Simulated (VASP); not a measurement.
## GaAs: structure and properties in VASP

What structure and properties does PBE give GaAs, and how near are they to the measured ones? The steps: full relaxation (PBE), second relaxation, density, ELF and potential (PBE), band structure (PBE), density of states (PBE), vibrations at Γ (PBE), optical spectrum (PBE), band structure (PBE + SOC), bands along the symmetry lines (HSE06) and band structure (TB-mBJ). The start is a cell from a database of measured crystal structures.

Method: PBE; plane waves and PAW (Ga_d, As), in the first sound run; inputs show where later runs differ, in VASP 6.6.1.

**Measured values to reproduce.**

“Investigation of Radiation Effect on Structural and Optical Properties of GaAs under High-Energy Electron Irradiation” (2022, pmc:9457441) reports for GaAs, zincblende, by high-resolution XRD, reciprocal space mapping (commercial semi-insulating (001) wafer, relaxed): lattice constant a (cubic a from (004) reciprocal space maps; peak position was aligned …) 5.653 Å [Peak position aligned to 66.049 deg for all samples, so the value is effectively fixed by …].

For GaAs, zincblende (semi-insulating GaAs(001) reference substrate, 300 K), “Evidence of valence band perturbations in GaAsN/GaAs(001): A combined variable-angle spectroscopic ellipsometry and modulated photoreflectance investigation” (2008, arxiv:0805.2212) gives, by modulated photoreflectance, low-field lineshape fit: band gap (direct gap E0 at Gamma from PR) 1.418 ± 0.005 eV.

Most raw output is cut from this account.

### 1. The structure

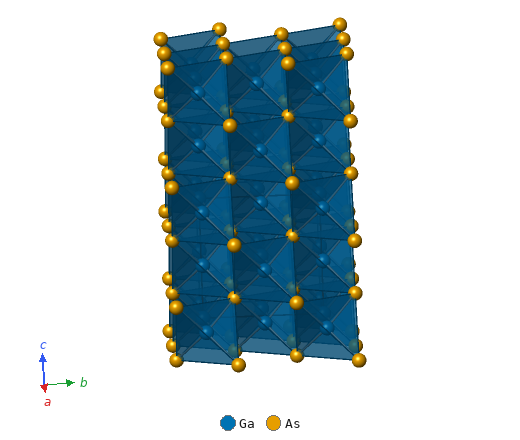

The cell as given, slightly off an axis (gallium blue, arsenic orange). 2×1×2 cells are drawn. This picture shows the conventional cell, with its axes. Some periodic images of atoms are drawn too.

### 2. Full relaxation (PBE)

Properties are meant for the cell that this level of theory prefers, so cell and atoms are relaxed first (ISIF = 3) until forces and stress are small; EDIFFG sets the threshold. PBE, the usual starting point, adds the gradient of the density.

Contents of INCAR:

```
SYSTEM = GaAs
PREC = Accurate
ENCUT = 400
EDIFF = 1E-06
NELM = 100
ISMEAR = 0
SIGMA = 0.05
LREAL = .FALSE.
ALGO = Normal
GGA = PE
NBANDS = 15
LORBIT = 11
LWAVE = .FALSE.
LCHARG = .FALSE.
KPAR = 2
IBRION = 2
NSW = 60
ISIF = 3
EDIFFG = -0.01
```

Contents of POSCAR:

```
GaAs
1.0
    0.0000000000      2.8268500000      2.8268500000
    2.8268500000      0.0000000000      2.8268500000
    2.8268500000      2.8268500000      0.0000000000
Ga As
1 1
Direct
    0.0000000000      0.0000000000      0.0000000000
    0.2500000000      0.2500000000      0.2500000000
```

Contents of KPOINTS:

```
Automatic mesh
0
Gamma
6 6 6
0 0 0
```

PAW data sets: Ga_d and As (PBE family, release 64).

On the command line:

```
> mpirun -np 2 vasp_std
```

The job ended after 10 s (2 MPI ranks of Intel Xeon Platinum 8488C (Sapphire Rapids), shared host; peak memory 0.29 GiB).

The gap is read on the k-mesh alone, so it is an upper bound where the band edges lie off the mesh. The run keeps the 24 symmetry operations of its start, so it cannot find a distortion of lower symmetry.

Step by step:

```
step  energy less that of the first step (eV)  largest force (eV/Å)  pressure (GPa)  volume (Å³)
   1                                   0.0000                0.0000            3.26        45.18
   2                                  -0.0184                0.0000           -0.90        48.25
   3                                  -0.0213                0.0000            0.05        47.39
```

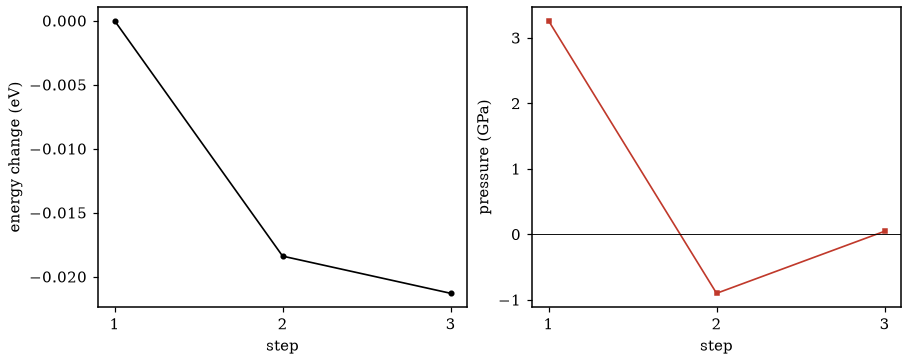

Energy and pressure along the relaxation.

```
conventional cell, symmetrised  before  after  change
                         a (Å)   5.654  5.745  +1.6 %
                         b (Å)   5.654  5.745  +1.6 %
                         c (Å)   5.654  5.745  +1.6 %
              volume (Å³/atom)   22.59  23.70  +4.9 %
```

Final coordinates:

```xyz
2
Lattice="0.0000 2.8723 2.8723 2.8723 0.0000 2.8723 2.8723 2.8723 0.0000" Properties=species:S:1:pos:R:3 pbc="T T T"
Ga    0.0000    0.0000    0.0000
As    1.4361    1.4361    1.4361
```

This step gave:

```yaml
electrons: 18
bands: 15
irreducible_k_points: 16
symmetry_operations: 24
free_energy_toten: -8.244 eV
fermi_energy: 3.592 eV
pressure: 0.04523 GPa
metallic: no
valence_top_at_k: 0, 0, 0
conduction_bottom_at_k: 0, 0, 0
least_direct_gap_at_k: 0, 0, 0
scf_cycles_over_all_ionic_steps: 26
gap_on_the_k_mesh: 0.1600 eV
least_direct_gap_on_the_k_mesh: 0.1600 eV
```

It ends with forces that vanish by symmetry and a pressure of 0.05 GPa. The volume lies +4.9 % from that of the database's start.

### 3. Second relaxation

A relaxation keeps the plane waves of the cell it began with, so it is repeated from the new cell, on a basis made for it.

INCAR is that of step 2.

Contents of POSCAR:

```
GaAs
1.0
    0.0000000000      2.8722583366      2.8722583366
    2.8722583366      0.0000000000      2.8722583366
    2.8722583366      2.8722583366      0.0000000000
Ga As
1 1
Direct
    0.0000000000      0.0000000000      0.0000000000
    0.2500000000      0.2500000000      0.2500000000
```

KPOINTS is that of step 2.

On the command line:

```
> mpirun -np 2 vasp_std
```

Wall time 4.4 s (2 MPI ranks); peak memory 0.28 GiB.

Little changed from the start: no atom moved by 0.005 Å and no cell edge by 0.1 %.

Numbers from this step:

```yaml
free_energy_toten: -8.247 eV
pressure: -0.03812 GPa
scf_cycles_over_all_ionic_steps: 12
gap_on_the_k_mesh: 0.1599 eV
least_direct_gap_on_the_k_mesh: 0.1599 eV
```

It ends with forces that vanish by symmetry and a pressure of -0.04 GPa. The volume moved by under 0.01 %: the run met its threshold at the first step.

### 4. Density, ELF and potential (PBE)

A single point on the relaxed cell gives a clean self-consistent state, with density, ELF and potential written out.

INCAR, as its differences from that of step 3:

```diff
@@ -13,7 +13,5 @@
 LWAVE = .FALSE.
-LCHARG = .FALSE.
-KPAR = 2
-IBRION = 2
-NSW = 60
-ISIF = 3
-EDIFFG = -0.01
+LCHARG = .TRUE.
+ISIF = 2
+LELF = .TRUE.
+LVHAR = .TRUE.
```

POSCAR is that of step 3.

KPOINTS is that of step 3.

On the command line:

```
> mpirun -np 2 vasp_std
```

Wall time 4.6 s (2 MPI ranks); peak memory 0.25 GiB; 8.2 s of CPU time.

Numbers from this step:

- SCF cycles: 12
- bands: 16
- pressure: -0.03973 GPa

Valence electrons inside each PAW sphere by angular momentum. Sphere charges, by row:

```
atom  s (e)  p (e)  d (e)  tot (e)
 Ga1  0.879  0.758  9.986    11.62
 As2   1.21   1.57  0.028    2.808
```

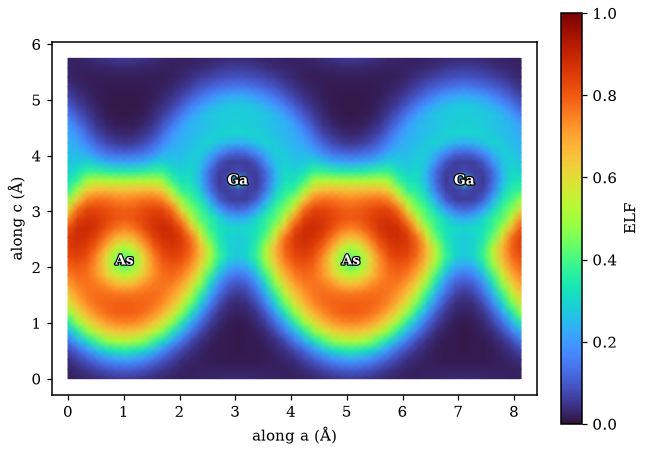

ELF in the ac plane of a cell with a along [110], b along [-110] and c along [001] of the cube at fractional y = 0.000, with atoms of Ga and As within 0.2 Å of it. It is the smooth field of the valence electrons, not physical close to the nuclei. The map starts off the cell's origin, so that atoms lie inside it.

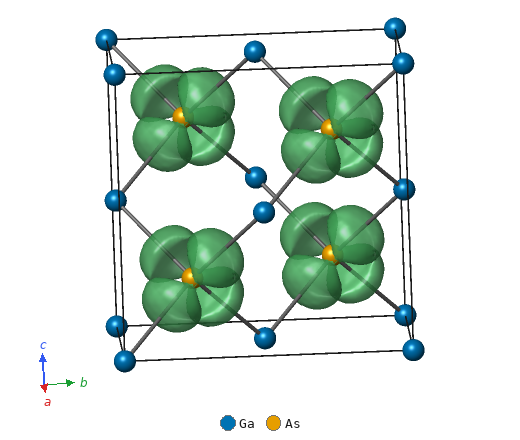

Surface of ELF = 0.8. Bonds to atoms that aren't drawn are left out.

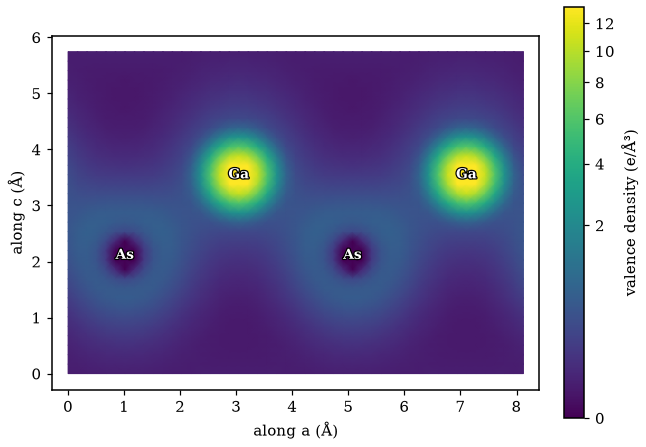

Valence density in the ac plane of a cell with a along [110], b along [-110] and c along [001] of the cube at fractional y = 0.000, with atoms of Ga and As within 0.2 Å of it. It is the smooth field of the valence electrons, not physical close to the nuclei. The map starts off the cell's origin, so that atoms lie inside it. The colour scale is stretched toward low values.

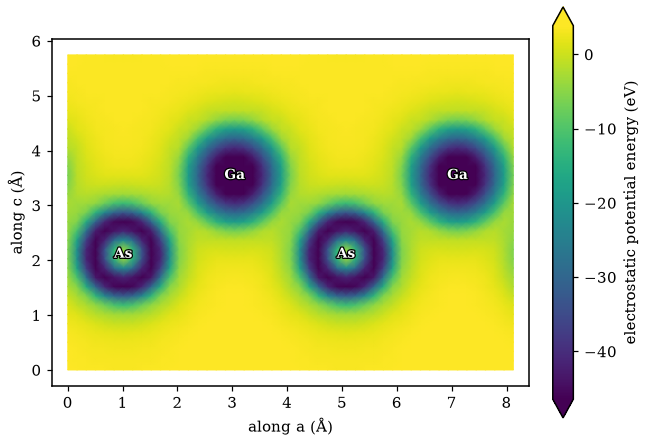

Electrostatic potential energy in the ac plane of a cell with a along [110], b along [-110] and c along [001] of the cube at fractional y = 0.000, with atoms of Ga and As within 0.2 Å of it. With pseudopotentials it is smooth inside the atoms' cores, unlike the true potential. The map starts off the cell's origin, so that atoms lie inside it.

In this run the pressure is -0.04 GPa, small enough to go on.

### 5. Band structure (PBE)

Levels along the symmetry lines show where the bands peak and cross; KPOINTS_OPT computes them in the converged potential.

Contents of INCAR:

```
SYSTEM = GaAs
PREC = Accurate
ENCUT = 400
EDIFF = 1E-06
NELM = 100
ISMEAR = 0
SIGMA = 0.05
LREAL = .FALSE.
ALGO = Normal
GGA = PE
NBANDS = 21
LORBIT = 11
LWAVE = .FALSE.
LCHARG = .FALSE.
KPAR = 2
```

POSCAR is that of step 4.

KPOINTS is that of step 4.

Contents of KPOINTS_OPT:

```
Line mode
16
Line-mode
Reciprocal
  0.00000000   0.00000000   0.00000000 GAMMA
  0.50000000   0.00000000   0.50000000 X

  0.50000000   0.00000000   0.50000000 X
  0.50000000   0.25000000   0.75000000 W

  0.50000000   0.25000000   0.75000000 W
  0.37500000   0.37500000   0.75000000 K

  0.37500000   0.37500000   0.75000000 K
  0.00000000   0.00000000   0.00000000 GAMMA

  0.00000000   0.00000000   0.00000000 GAMMA
  0.50000000   0.50000000   0.50000000 L

  0.50000000   0.50000000   0.50000000 L
  0.62500000   0.25000000   0.62500000 U

  0.62500000   0.25000000   0.62500000 U
  0.50000000   0.25000000   0.75000000 W

  0.50000000   0.25000000   0.75000000 W
  0.50000000   0.50000000   0.50000000 L

  0.50000000   0.50000000   0.50000000 L
  0.37500000   0.37500000   0.75000000 K

  0.62500000   0.25000000   0.62500000 U
  0.50000000   0.00000000   0.50000000 X
```

On the command line:

```
> mpirun -np 2 vasp_std
```

The job ended after 24 s (2 MPI ranks; peak memory 0.31 GiB).

Spin-orbit coupling is off here; it would split degenerate levels, and it lifts a valence top of As p states by about 0.1 eV.

Numbers from this step:

```yaml
bands: 21
pressure: -0.04068 GPa
least_gap_on_mesh_and_path: 0.1597 eV
least_direct_gap_on_mesh_and_path: 0.1599 eV
```

Electronic bands along the path, in eV, zero at the valence-band top; v1 is the highest filled band, c1 the lowest empty one:

```csv
point,v3,v2,v1,c1,c2,c3,c4
Γ,0.00,0.00,0.00,0.16,3.70,3.70,3.70
X,-6.61,-2.52,-2.52,1.54,1.67,9.78,9.78
W,-6.44,-3.32,-3.13,4.39,4.69,5.25,6.01
K,-6.44,-3.62,-2.12,1.98,4.52,7.69,7.83
Γ,0.00,0.00,0.00,0.16,3.70,3.70,3.70
L,-6.39,-1.07,-1.07,0.86,4.61,4.61,7.70
U,-6.44,-3.62,-2.12,1.98,4.52,7.69,7.83
W,-6.44,-3.32,-3.13,4.39,4.69,5.25,6.01
L,-6.39,-1.07,-1.07,0.86,4.61,4.61,7.70
K,-6.44,-3.62,-2.12,1.98,4.52,7.69,7.83
jump to U,-6.44,-3.62,-2.12,1.98,4.52,7.69,7.83
X,-6.61,-2.52,-2.52,1.54,1.67,9.78,9.78
```

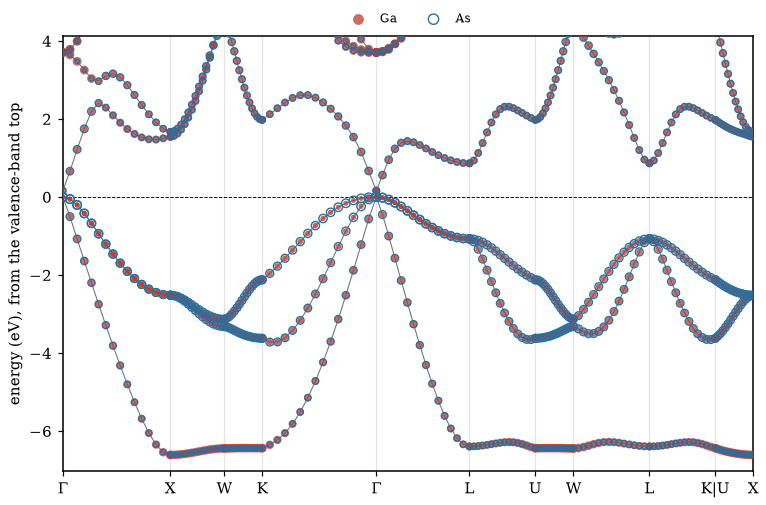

Electronic bands along the path; dots are coloured as in the legend, and their area grows with the weight.

The path finds the gap of the mesh within 0.02 eV, so the mesh comes close to both band edges.

### 6. Density of states (PBE)

Here the states are counted by energy and projected on the atoms. The mesh is finer than in the run before.

INCAR, as its differences from that of step 5:

```diff
@@ -5,3 +5,3 @@
 NELM = 100
-ISMEAR = 0
+ISMEAR = -5
 SIGMA = 0.05
@@ -15 +15,2 @@
 KPAR = 2
+NEDOS = 2001
```

POSCAR is that of step 5.

Contents of KPOINTS:

```
Automatic mesh
0
Gamma
9 9 9
0 0 0
```

On the command line:

```
> mpirun -np 2 vasp_std
```

It took 10 s on 2 MPI ranks; peak memory 0.3 GiB.

This step gave:

```
irreducible k-points           : 35
free energy (TOTEN)            : -8.270 eV
Fermi energy                   : 3.497 eV
pressure                       : -0.01149 GPa
gap on the k-mesh              : 0.1628 eV
least direct gap on the k-mesh : 0.1628 eV
```

The density of states has structure finer than the step of the table below, so its rows give means over 1 eV, whole bins alone (the curve runs from -12.0 to 8.06 eV). Peaks (eV: height): total -6.2: 2.95, -3.5: 1.91, 2.3: 1.99, 4.4: 2.18; As p -6.2: 0.426, -3.5: 0.475, -1.6: 0.512, 2.3: 0.282; Ga p -2.4: 0.285, 4.4: 0.430, 5.7: 0.343, 7.3: 0.425; Ga s -6.2: 1.09, 2.3: 0.335; As s -10.1: 1.09.

States under -12.0 eV and over 8.1 eV are left out. The density of states by energy, zero at the valence-band top; means over each step; values in states/eV/cell:

```csv
energy (eV),total,As p,Ga p,Ga s,As s
-11,1.03,0.00465,0.0257,0.0898,0.516
-10,0.693,0.00148,0.0267,0.0217,0.386
-9,0,0,0,0,0
-8,0,0,0,0,0
-7,0.0193,0.00271,6.0e-5,0.00857,2.4e-4
-6,1.32,0.190,0.0343,0.489,0.0594
-5,0.367,0.0569,0.0161,0.108,0.0378
-4,0.264,0.0524,0.0232,0.0443,0.0223
-3,1.31,0.345,0.197,0.0426,0.0196
-2,1.62,0.501,0.263,0.0270,0.0123
-1,1.00,0.362,0.154,0.00695,0.00323
0,0.0931,0.0380,0.0114,4.2e-4,2.1e-4
1,0.0635,0.00778,0.00470,0.0158,0.00836
2,1.19,0.160,0.106,0.205,0.0795
3,1.10,0.155,0.119,0.148,0.0540
4,1.23,0.139,0.247,0.0565,0.0331
5,1.36,0.170,0.286,0.0341,0.0182
6,1.23,0.173,0.254,0.0224,0.0189
7,1.23,0.177,0.280,0.0195,0.0267
```

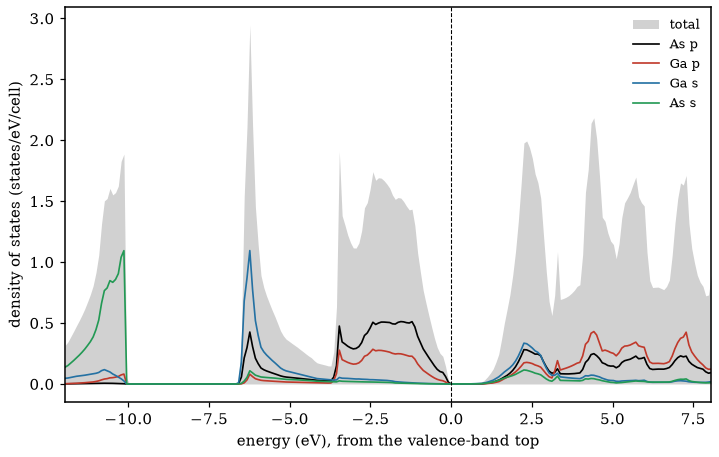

Density of states against energy.

The gap on this mesh is 0.16 eV. In the top eV of the valence band the largest shares in the PAW spheres are As p 39 % and Ga p 14 %; in the lowest eV of the conduction band, Ga s 27 %, As s 16 % and As p 12 %. The rest lies in smaller channels or between the spheres.

### 7. Vibrations at Γ (PBE)

Zone-centre modes test whether the atoms sit at a minimum within this cell. IBRION = 8 takes the force constants from linear response, which needs tightly converged orbitals.

Contents of INCAR:

```
SYSTEM = GaAs
PREC = Accurate
ENCUT = 400
EDIFF = 1E-08
NELM = 100
ISMEAR = 1
SIGMA = 0.2
LREAL = .FALSE.
ALGO = Normal
GGA = PE
NBANDS = 15
LORBIT = 11
LWAVE = .FALSE.
LCHARG = .FALSE.
KPAR = 2
IBRION = 8
ISIF = 2
```

POSCAR is that of step 6.

Contents of KPOINTS:

```
Automatic mesh
0
Gamma
12 12 12
0 0 0
```

On the command line:

```
> mpirun -np 2 vasp_std
```

Wall time 3.1 min (2 MPI ranks); peak memory 0.8 GiB; 6.2 min of CPU time.

Energies printed during the response cycles are not total energies of the cell. The gap is under twice the smearing width, so the edge states are partly filled and the run can't tell a small gap from a semimetal. Methfessel-Paxton smearing is not meant for a cell with a gap.

Numbers from this step:

```
bands                          : 15
irreducible k-points           : 72
pressure of the cell           : 0.02871 GPa
largest force of the cell      : 0 eV/Å
Fermi energy                   : 3.558 eV
gap on the k-mesh              : 0.1635 eV
least direct gap on the k-mesh : 0.1635 eV
```

Transverse limit, no LO-TO splitting. Modes at Γ, with each element's share of the kinetic energy:

```
mode  frequency (cm⁻¹)  symmetry  Ga %  As %
   1              -0.6  acoustic    48    52
   2              -0.6  acoustic    48    52
   3              -0.6  acoustic    48    52
   4             251.6        T2    52    48
   5             251.6        T2    52    48
   6             251.6        T2    52    48
```

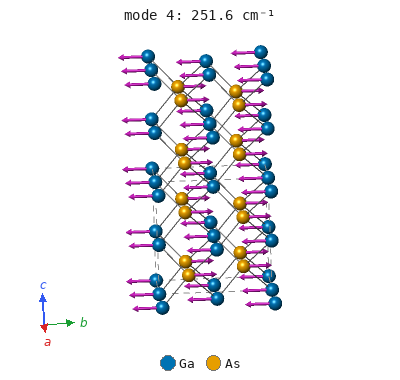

Displacement patterns of mode 4 at Γ; arrows are exaggerated. Bonds to atoms that aren't drawn are left out. 2×1×2 conventional cells are drawn. Some periodic images of atoms are drawn too.

The three acoustic modes lie within 0.6 cm⁻¹ of zero, and all others are real. By the characters of their eigenvectors the optical modes sort into (cm⁻¹) Raman active: T2 252; infrared active: T2 252.

### 8. Optical spectrum (PBE)

LOPTICS sums transitions from filled to empty bands. NBANDS is raised for it.

Contents of INCAR:

```
SYSTEM = GaAs
PREC = Accurate
ENCUT = 400
EDIFF = 1E-06
NELM = 100
ISMEAR = 0
SIGMA = 0.05
LREAL = .FALSE.
ALGO = Normal
GGA = PE
NBANDS = 25
LORBIT = 11
LWAVE = .FALSE.
LCHARG = .FALSE.
KPAR = 2
LOPTICS = .TRUE.
NEDOS = 1500
CSHIFT = 0.1
```

POSCAR is that of step 7.

Contents of KPOINTS:

```
Automatic mesh
0
Gamma
9 9 9
0 0 0
```

On the command line:

```
> mpirun -np 2 vasp_std
```

Run time: 15 s. Hardware: 2 MPI ranks; peak memory 0.36 GiB.

With so small a gap the low-energy part of the spectrum hangs on the few k-points near the gap and is not converged. These are independent-particle spectra without excitons or local fields, and fine structure depends on the mesh and on CSHIFT.

This step gave:

| Item | Value |
| --- | --- |
| bands | 25 |
| irreducible k-points | 35 |
| Fermi energy | 3.584 eV |
| pressure | -0.008566 GPa |
| gap on the k-mesh | 0.1628 eV |
| least direct gap on the k-mesh | 0.1628 eV |

The imaginary dielectric function, xx has structure finer than the step of the table below, so its rows give means over 2 eV, whole bins alone (the curve runs from 0 to 25.0 eV). Peaks (eV: height): 0.2: 195, 4.1: 34.1.

Imaginary dielectric function, xx against photon energy; means over each step:

```csv
photon energy (eV),"imaginary dielectric function, xx"
2,11.0
4,15.4
6,8.06
8,2.62
10,1.19
12,0.545
14,0.374
16,0.236
18,0.219
20,0.205
22,0.137
```

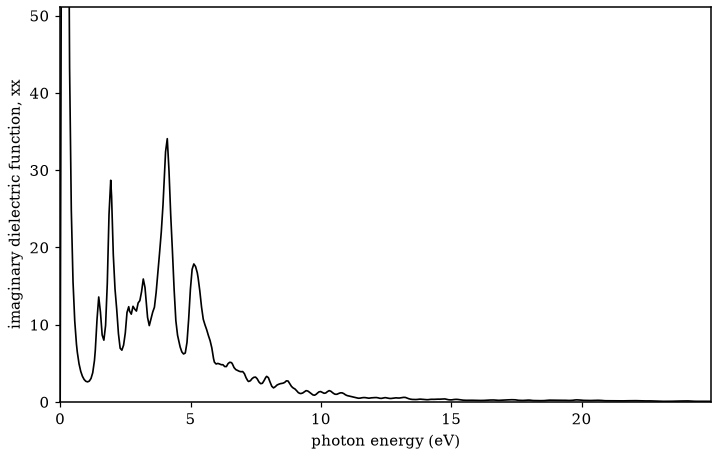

Imaginary dielectric function, xx against photon energy. Below 1 eV the curve runs off the scale.

Real dielectric function, xx against photon energy:

```
photon energy (eV)  real dielectric function, xx
                 0                           228
                 2                          4.09
                 4                          10.1
                 6                         -6.13
                 8                         -3.40
                10                         -1.56
                12                        -0.823
                14                        -0.359
                16                        8.0e-4
                18                         0.191
                20                         0.305
                22                         0.430
                24                         0.527
```

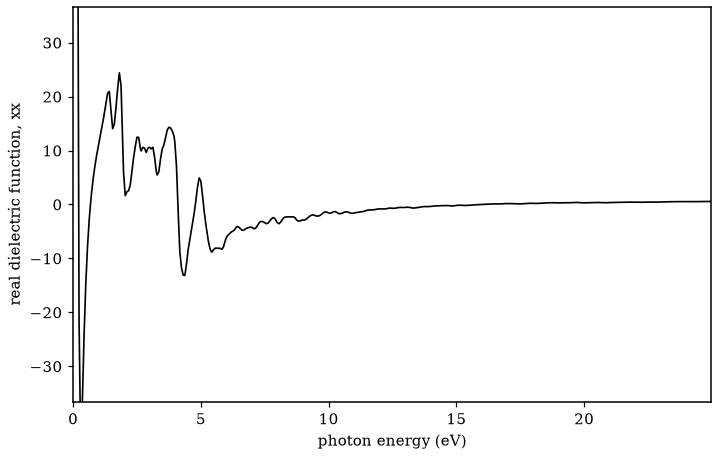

Real dielectric function, xx, plotted against photon energy. Below 1 eV the curve runs off the scale.

The mean of ε2 over directions passes 5 % of its top at 0.03 eV, against a least direct gap of 0.16 eV on this mesh; what lies under the gap is the tail of the broadening by CSHIFT.

(Part 1 of 2 ends here.)

[Lines on the potential files, build, host, timing and source positions are cut from VASP's logs without a mark.]

[Logs are printed without paths, hosts, clocks, repeated set-up lines and the standing remarks that a program may print on its own settings, such as how far it seeks lower states.]

[Hosts, paths, dates, database ids (printed as entryN), source tags and the programs' standing remarks are cut or masked in the printed files.]

[A measured line is paired with the nearest computed mode of its activity, which favours agreement.]

[In band tables of VASP the shares of atoms and orbitals are scaled to a sum of 1 inside the atoms' spheres.]
